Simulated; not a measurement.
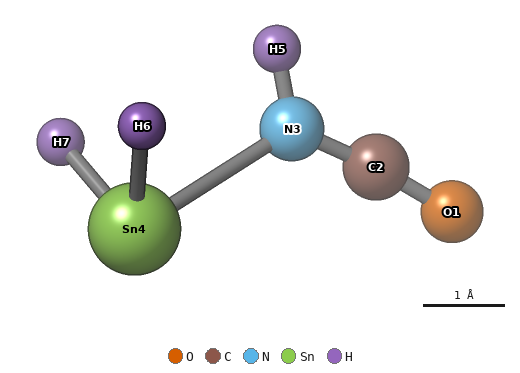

Figure 1. The input geometry (ball-and-stick view, seen at a tilt; atoms are numbered from 1 in the order of the input). Sticks mark near contacts. Bond lengths as drawn: C–N 1.22 Å, C–O 1.15 Å, H–N 1.01 Å, H–Sn 1.78 Å and N–Sn 2.51 Å.

## Molecular dynamics, with input and output: CH₃NOSn

System: CH₃NOSn.
Method: RKS BLYP-d3bj/def2-SVP.

The geometry comes from this level: PBE0-D4/def2-TZVP. Figures and captions count atoms from 1; the log counts them from 0 in places.

## The input
```yaml
crystal:
  periodic: [false, false, false]
  atoms:
    - {symbol: O, position_ang: [-0.062905, -2.629107, 1.097473]}
    - {symbol: C, position_ang: [0.220289, -1.575172, 0.731188]}
    - {symbol: N, position_ang: [0.402427, -0.447840, 0.301976]}
    - {symbol: Sn, position_ang: [-1.267699, 1.025295, -0.847837]}
    - {symbol: H, position_ang: [1.292617, 0.022342, 0.375285]}
    - {symbol: H, position_ang: [-0.609657, 2.245364, 0.264167]}
    - {symbol: H, position_ang: [0.086129, 1.291119, -1.967952]}
basis:
  gaussian: {orbitals: def2-SVP}
hamiltonian: {xc: {name: BLYP}, dispersion: d3bj}
md: {timestep: 1 fs, n_steps: 20, ensemble: nvt_langevin, temperature: 500, initial_velocities: maxwell_boltzmann, friction: 0.01, seed: 312}
```

Hardware: 2 threads of Arm Neoverse V2, 23 GiB of memory available, shared host.

Run as:
```bash
dft run in.yaml --threads 2 --pin off --events-out ev --progress --plain --max-ram 4352MiB
```

## The program's output
```
Functional definition: BLYP
  name "BLYP"
  cite "Becke, Phys. Rev. A 38, 3098 (1988) doi:10.1103/PhysRevA.38.3098"
  cite "Lee, Yang & Parr, Phys. Rev. B 37, 785 (1988) doi:10.1103/PhysRevB.37.785"
  parameter beta = 0.0042
  parameter a = 0.04918
  parameter b = 0.132
  parameter c = 0.2533
  parameter d = 0.349
  exchange = b88_x(beta = beta)
  correlation = lyp_c(a = a, b = b, c = c, d = d)
938 factors; their error is unknown
mean field evaluation 1: about -10440.6295 eV, gradient 5.9e1 eV
mean field evaluation 2: about -10424.2457 eV, gradient 1.0e2 eV
mean field evaluation 4: about -10447.1391 eV, gradient 1.5e1 eV
mean field evaluation 8: about -10447.5424 eV, gradient 1.8e-1 eV
mean field evaluation 16: about -10447.5157 eV, gradient 7.3e-5 eV
mean field -10447.51567535 eV, -383.9391194888 hartree, gradient 7.3e-5 eV, S^2 0.000000; 0 other end points of the search recorded, 0 dependent functions left out
the calculation of the forces begins
reference -10447.51597599 eV, -383.9391305368 hartree; 23, 23 occupied and 60, 60 virtual orbitals, 938 factors
md step     0: t =     0.00 fs  T =   428.6 K  F+E_penalty+E_count = -10447.81428646 eV  E_kin = 0.387780 eV  (26 SCF iters)
these checks for a lower state are left out or cut short: starts, cluster_reference, orbital_swaps, neighbouring_geometries, increment
938 factors; their error is unknown
mean field -10447.43016929 eV, -383.9359771987 hartree, gradient 2.4e-5 eV, S^2 0.000000; 0 other end points of the search recorded, 0 dependent functions left out
[... from here on the field's lines of each further geometry are left out, up to the last ...]
md step     1: t =     1.00 fs  T =   360.4 K  F+E_penalty+E_count = -10447.72921584 eV  E_kin = 0.326082 eV  (30 SCF iters, 3 dispersion substeps)
md step     2: t =     2.00 fs  T =   248.1 K  F+E_penalty+E_count = -10447.65002489 eV  E_kin = 0.224478 eV  (30 SCF iters, 3 dispersion substeps)
md step     3: t =     3.00 fs  T =   288.9 K  F+E_penalty+E_count = -10447.69632194 eV  E_kin = 0.261443 eV  (30 SCF iters, 3 dispersion substeps)
md step     4: t =     4.00 fs  T =   360.0 K  F+E_penalty+E_count = -10447.74126958 eV  E_kin = 0.325760 eV  (31 SCF iters, 3 dispersion substeps)
md step     5: t =     5.00 fs  T =   296.9 K  F+E_penalty+E_count = -10447.71726685 eV  E_kin = 0.268667 eV  (31 SCF iters, 3 dispersion substeps)
md step     6: t =     6.00 fs  T =   242.5 K  F+E_penalty+E_count = -10447.69335578 eV  E_kin = 0.219449 eV  (32 SCF iters, 3 dispersion substeps)
md step     7: t =     7.00 fs  T =   244.6 K  F+E_penalty+E_count = -10447.71443446 eV  E_kin = 0.221275 eV  (32 SCF iters, 3 dispersion substeps)
md step     8: t =     8.00 fs  T =   324.5 K  F+E_penalty+E_count = -10447.76149262 eV  E_kin = 0.293575 eV  (32 SCF iters, 3 dispersion substeps)
md step     9: t =     9.00 fs  T =   312.7 K  F+E_penalty+E_count = -10447.76248104 eV  E_kin = 0.282978 eV  (32 SCF iters, 3 dispersion substeps)
md step    10: t =    10.00 fs  T =   205.4 K  F+E_penalty+E_count = -10447.67030044 eV  E_kin = 0.185827 eV  (32 SCF iters, 3 dispersion substeps)
md step    11: t =    11.00 fs  T =   105.3 K  F+E_penalty+E_count = -10447.57557486 eV  E_kin = 0.095280 eV  (32 SCF iters, 3 dispersion substeps)
md step    12: t =    12.00 fs  T =   125.2 K  F+E_penalty+E_count = -10447.60465461 eV  E_kin = 0.113304 eV  (32 SCF iters, 3 dispersion substeps)
md step    13: t =    13.00 fs  T =   223.6 K  F+E_penalty+E_count = -10447.69213495 eV  E_kin = 0.202282 eV  (32 SCF iters, 3 dispersion substeps)
md step    14: t =    14.00 fs  T =   253.0 K  F+E_penalty+E_count = -10447.71705698 eV  E_kin = 0.228910 eV  (32 SCF iters, 3 dispersion substeps)
md step    15: t =    15.00 fs  T =   229.9 K  F+E_penalty+E_count = -10447.68843136 eV  E_kin = 0.208054 eV  (32 SCF iters, 3 dispersion substeps)
md step    16: t =    16.00 fs  T =   207.0 K  F+E_penalty+E_count = -10447.66919355 eV  E_kin = 0.187306 eV  (30 SCF iters, 3 dispersion substeps)
md step    17: t =    17.00 fs  T =   240.1 K  F+E_penalty+E_count = -10447.70192782 eV  E_kin = 0.217236 eV  (32 SCF iters, 3 dispersion substeps)
md step    18: t =    18.00 fs  T =   297.6 K  F+E_penalty+E_count = -10447.75919394 eV  E_kin = 0.269247 eV  (32 SCF iters, 3 dispersion substeps)
md step    19: t =    19.00 fs  T =   292.9 K  F+E_penalty+E_count = -10447.76867045 eV  E_kin = 0.265019 eV  (32 SCF iters, 3 dispersion substeps)
the calculation of the forces begins
reference -10447.41332423 eV, -383.9353581544 hartree; 23, 23 occupied and 60, 60 virtual orbitals, 938 factors
938 factors; their error is unknown
mean field evaluation 192: about -10447.4130 eV, gradient 1.1e-2 eV
mean field -10447.41302058 eV, -383.9353469956 hartree, gradient 2.4e-5 eV, S^2 0.000000; 1 other end points of the search recorded, 0 dependent functions left out
the calculation of the forces begins
reference -10447.41332423 eV, -383.9353581544 hartree; 23, 23 occupied and 60, 60 virtual orbitals, 938 factors
md step    20: t =    20.00 fs  T =   248.4 K  F+E_penalty+E_count = -10447.70874513 eV  E_kin = 0.224788 eV  (29 SCF iters, 3 dispersion substeps)
```

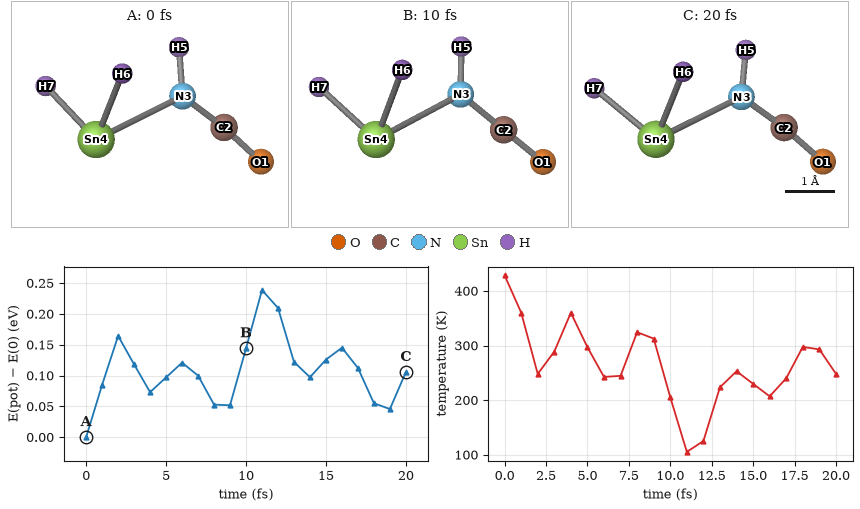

Figure 2. Frames of the molecular dynamics (ball-and-stick, seen at a tilt) above the curves, on which the letters mark them. The trajectory kept here has 21 frames over 20 fs. The temperature starts at 429 K, ranges from 105 to 429 K and averages 221 K over the second half. The potential energy ends 0.106 eV above its first value. After an unweighted best fit of the last frame on the first, the root-mean-square displacement is 0.13 Å, and H7 has moved furthest (0.26 Å).

```
Total energy: -10447.70904878 eV, -383.9462258310 hartree
Atom 0 at     0.034051    -2.624071     1.150330 Å, force     0.219562     1.428141    -0.549256 eV/Å
Atom 1 at     0.271469    -1.533319     0.742469 Å, force    -0.632851    -3.450710     1.264484 eV/Å
Atom 2 at     0.430983    -0.428120     0.262081 Å, force    -1.723321     0.051056    -1.184770 eV/Å
Atom 3 at    -1.278686     1.016610    -0.857225 Å, force    -0.421606     0.345491     0.043286 eV/Å
Atom 4 at     1.222628     0.069924     0.510893 Å, force     2.402594     1.856023     0.558582 eV/Å
Atom 5 at    -0.638788     2.320598     0.283711 Å, force    -0.018091    -0.197472    -0.163970 eV/Å
Atom 6 at    -0.103247     1.504872    -2.140206 Å, force     0.173713    -0.032529     0.031643 eV/Å
Dipole moment:     0.438839    -0.303553     0.298818 e Å
```

## Trajectory as extended XYZ (Å, eV, eV/Å), 14 of the 21 frames kept, from step=0 to step=20
```
7
Properties=species:S:1:pos:R:3:forces:R:3 step=0 time_fs=0.0 energy=-10447.81429 temperature=428.6
O    -0.0629   -2.6291    1.0975   -0.5963  -2.1083   0.7233
C     0.2203   -1.5752    0.7312    0.3153   0.5266  -0.1290
N     0.4024   -0.4478    0.3020   -0.1238   1.0164  -0.4766
Sn   -1.2677    1.0253   -0.8478   -0.5807  -0.2044  -0.0936
H     1.2926    0.0223    0.3753    0.5378   0.3987  -0.0051
H    -0.6097    2.2454    0.2642    0.1514   0.2849   0.2230
H     0.0861    1.2911   -1.9680    0.2964   0.0860  -0.2420
7
Properties=species:S:1:pos:R:3:forces:R:3 step=2 time_fs=2.0 energy=-10447.65003 temperature=248.1
O    -0.0513   -2.6358    1.1091    0.0868   0.7334  -0.2924
C     0.2209   -1.5512    0.7278   -0.5504  -3.3238   1.2645
N     0.4116   -0.4401    0.3018   -2.5381   0.3880  -1.1258
Sn   -1.2697    1.0227   -0.8492   -0.9824  -0.5237  -0.2521
H     1.2345    0.0318    0.4040    3.1737   2.0247   0.2894
H    -0.6159    2.2282    0.2169    0.3302   0.5955   0.5178
H     0.0503    1.2839   -1.9753    0.4802   0.1059  -0.4016
7
Properties=species:S:1:pos:R:3:forces:R:3 step=3 time_fs=3.0 energy=-10447.69632 temperature=288.9
O    -0.0462   -2.6394    1.1149    0.2590   1.5772  -0.6123
C     0.2203   -1.5444    0.7267   -0.6642  -4.2075   1.6293
N     0.4135   -0.4357    0.2994   -1.2524   1.1933  -1.0583
Sn   -1.2709    1.0215   -0.8500   -1.0805  -0.5807  -0.2559
H     1.2456    0.0646    0.4248    1.8393   1.2559   0.1873
H    -0.6190    2.2315    0.2028    0.3619   0.6466   0.5655
H     0.0368    1.2838   -1.9796    0.5369   0.1152  -0.4557
7
Properties=species:S:1:pos:R:3:forces:R:3 step=5 time_fs=5.0 energy=-10447.71727 temperature=296.9
O    -0.0336   -2.6442    1.1275    0.2715   2.0835  -0.8624
C     0.2162   -1.5422    0.7268   -0.2474  -3.5881   1.5661
N     0.4169   -0.4248    0.2928    1.6196   2.3269  -0.2661
Sn   -1.2737    1.0193   -0.8511   -0.9652  -0.4920  -0.2511
H     1.3032    0.1546    0.4630   -1.4634  -1.0060  -0.2860
H    -0.6187    2.2461    0.1967    0.3281   0.5682   0.4862
H     0.0243    1.2880   -2.0040    0.4568   0.1073  -0.3867
7
Properties=species:S:1:pos:R:3:forces:R:3 step=6 time_fs=6.0 energy=-10447.69336 temperature=242.5
O    -0.0273   -2.6455    1.1335    0.1976   1.9843  -0.8610
C     0.2144   -1.5453    0.7284    0.1076  -2.4676   1.2254
N     0.4197   -0.4173    0.2891    1.8951   1.7797   0.1679
Sn   -1.2749    1.0184   -0.8514   -0.7847  -0.3244  -0.2029
H     1.3196    0.1846    0.4735   -2.0224  -1.4787  -0.3823
H    -0.6142    2.2615    0.2050    0.2488   0.4152   0.3489
H     0.0251    1.2934   -2.0189    0.3580   0.0915  -0.2961
7
Properties=species:S:1:pos:R:3:forces:R:3 step=8 time_fs=8.0 energy=-10447.76149 temperature=324.5
O    -0.0158   -2.6455    1.1424   -0.0390   1.3461  -0.7037
C     0.2109   -1.5561    0.7295    0.9059   0.4516   0.2783
N     0.4303   -0.3987    0.2819    0.6256  -0.8425   0.7770
Sn   -1.2764    1.0171   -0.8519   -0.3241   0.0978  -0.1240
H     1.3005    0.1934    0.4755   -1.3096  -1.1268  -0.2092
H    -0.5978    2.3002    0.2343    0.0544   0.0370   0.0156
H     0.0333    1.3101   -2.0606    0.0868   0.0369  -0.0340
7
Properties=species:S:1:pos:R:3:forces:R:3 step=9 time_fs=9.0 energy=-10447.76248 temperature=312.7
O    -0.0098   -2.6441    1.1459   -0.1708   0.9378  -0.5867
C     0.2094   -1.5613    0.7292    1.2714   1.8297  -0.1776
N     0.4370   -0.3893    0.2782   -0.9514  -2.6899   0.7955
Sn   -1.2769    1.0168   -0.8520   -0.1277   0.2693  -0.1214
H     1.2699    0.1772    0.4712    0.0408  -0.2423   0.1049
H    -0.5903    2.3149    0.2519   -0.0203  -0.1099  -0.1173
H     0.0351    1.3235   -2.0863   -0.0420   0.0053   0.1027
7
Properties=species:S:1:pos:R:3:forces:R:3 step=11 time_fs=11.0 energy=-10447.57558 temperature=105.3
O     0.0019   -2.6391    1.1499   -0.3589   0.2350  -0.3675
C     0.2111   -1.5673    0.7264    1.6915   3.5303  -0.7369
N     0.4461   -0.3781    0.2710   -3.9505  -5.5343   0.4234
Sn   -1.2775    1.0161   -0.8524    0.1236   0.4977  -0.1418
H     1.2245    0.1509    0.4647    2.8215   1.6149   0.8064
H    -0.5811    2.3351    0.2806   -0.1110  -0.2976  -0.2931
H     0.0321    1.3500   -2.1331   -0.2163  -0.0460   0.3095
7
Properties=species:S:1:pos:R:3:forces:R:3 step=12 time_fs=12.0 energy=-10447.60465 temperature=125.2
O     0.0066   -2.6352    1.1504   -0.4051  -0.0392  -0.2643
C     0.2148   -1.5670    0.7255    1.7058   3.7483  -0.8212
N     0.4465   -0.3777    0.2684   -3.2946  -5.0548   0.5388
Sn   -1.2776    1.0160   -0.8529    0.1863   0.5696  -0.1370
H     1.2357    0.1545    0.4717    2.1993   1.1937   0.6663
H    -0.5805    2.3430    0.2915   -0.1369  -0.3556  -0.3500
H     0.0270    1.3634   -2.1497   -0.2549  -0.0620   0.3674
7
Properties=species:S:1:pos:R:3:forces:R:3 step=14 time_fs=14.0 energy=-10447.71706 temperature=253.0
O     0.0150   -2.6306    1.1518   -0.2686   0.3445  -0.3849
C     0.2263   -1.5578    0.7242    1.2257   2.1033  -0.2711
N     0.4389   -0.3886    0.2653    0.2578  -1.7344   0.9583
Sn   -1.2771    1.0157   -0.8544    0.1476   0.6328  -0.0888
H     1.3013    0.1824    0.4941   -0.9975  -0.8707  -0.1905
H    -0.5931    2.3492    0.3095   -0.1440  -0.4044  -0.4065
H     0.0039    1.3952   -2.1646   -0.2210  -0.0712   0.3835
7
Properties=species:S:1:pos:R:3:forces:R:3 step=15 time_fs=15.0 energy=-10447.68843 temperature=229.9
O     0.0183   -2.6297    1.1517   -0.1267   0.8521  -0.5548
C     0.2327   -1.5503    0.7232    0.8223   0.5588   0.2538
N     0.4341   -0.3971    0.2636    1.3875  -0.2099   0.8624
Sn   -1.2769    1.0155   -0.8555    0.0957   0.6568  -0.0572
H     1.3262    0.1875    0.5044   -1.8544  -1.3614  -0.4510
H    -0.6026    2.3518    0.3174   -0.1408  -0.4235  -0.4259
H    -0.0116    1.4139   -2.1691   -0.1835  -0.0731   0.3728
7
Properties=species:S:1:pos:R:3:forces:R:3 step=17 time_fs=17.0 energy=-10447.70193 temperature=240.1
O     0.0251   -2.6279    1.1514    0.1485   1.7652  -0.8335
C     0.2479   -1.5357    0.7247   -0.0160  -2.5133   1.2649
N     0.4292   -0.4121    0.2628    1.9771   1.7502   0.2270
Sn   -1.2773    1.0152   -0.8572   -0.0605   0.6354  -0.0040
H     1.3246    0.1598    0.5158   -1.8574  -1.1603  -0.5526
H    -0.6178    2.3473    0.3179   -0.1178  -0.4047  -0.4000
H    -0.0490    1.4532   -2.1697   -0.0739  -0.0725   0.2982
7
Properties=species:S:1:pos:R:3:forces:R:3 step=18 time_fs=18.0 energy=-10447.75919 temperature=297.6
O     0.0280   -2.6273    1.1506    0.2378   1.9775  -0.8566
C     0.2554   -1.5310    0.7291   -0.3561  -3.5362   1.5326
N     0.4287   -0.4181    0.2629    1.3102   1.8567  -0.2199
Sn   -1.2778    1.0153   -0.8575   -0.1665   0.5790   0.0158
H     1.2951    0.1284    0.5149   -0.9290  -0.4476  -0.3533
H    -0.6231    2.3417    0.3066   -0.0971  -0.3600  -0.3389
H    -0.0682    1.4740   -2.1614    0.0007  -0.0694   0.2203
7
Properties=species:S:1:pos:R:3:forces:R:3 step=20 time_fs=20.0 energy=-10447.70874 temperature=248.4
O     0.0341   -2.6241    1.1503    0.2196   1.4281  -0.5493
C     0.2715   -1.5333    0.7425   -0.6329  -3.4507   1.2645
N     0.4310   -0.4281    0.2621   -1.7233   0.0511  -1.1848
Sn   -1.2787    1.0166   -0.8572   -0.4216   0.3455   0.0433
H     1.2226    0.0699    0.5109    2.4026   1.8560   0.5586
H    -0.6388    2.3206    0.2837   -0.0181  -0.1975  -0.1640
H    -0.1032    1.5049   -2.1402    0.1737  -0.0325   0.0316
```

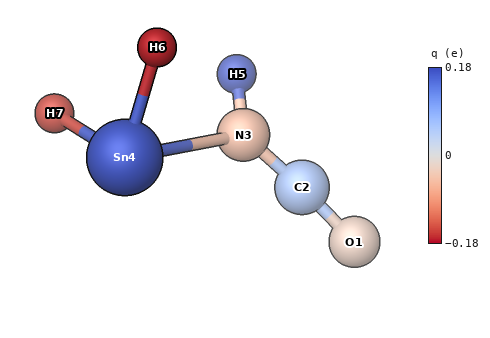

Figure 3. Mulliken charges, as the colour of each atom (ball-and-stick view, seen at a tilt; atoms are numbered from 1 in the order of the input). By element: O −0.03, C +0.06, N −0.06, Sn +0.17 and H −0.17 to +0.17 e.

## Key numbers

```json
{"quantity": "outcome", "value": "finished"}
{"quantity": "mean temperature over the second half", "value": "221 K"}
{"quantity": "trajectory", "value": "20 steps, 20 fs"}
{"quantity": "ensemble", "value": "nvt_langevin"}
{"quantity": "temperature in the input", "value": "500 K"}
{"quantity": "time step", "value": "1 fs"}
{"quantity": "potential energy (last step)", "value": "−10447.7090 eV"}
{"quantity": "mean-field energy (last step)", "value": "−10447.4133 eV"}
{"quantity": "dispersion energy (last step)", "value": "−0.2957 eV"}
{"quantity": "SCF solution under orbital rotations (last step)", "value": "stable"}
{"quantity": "largest force (length of the vector) (last step)", "value": "3.729 eV/Å"}
{"quantity": "dipole moment (last step)", "value": "2.94 D"}
{"quantity": "wall time", "value": "22 s (CPU time 42 s)"}
{"quantity": "peak memory", "value": "0.35 GiB"}
```

## Remarks

So short a trajectory is not equilibrated. The logged temperature at the start can lie below the typed one, since it is counted over all degrees of freedom. The temperature stays far from the 500 K of the thermostat over the second half: the run isn't equilibrated.
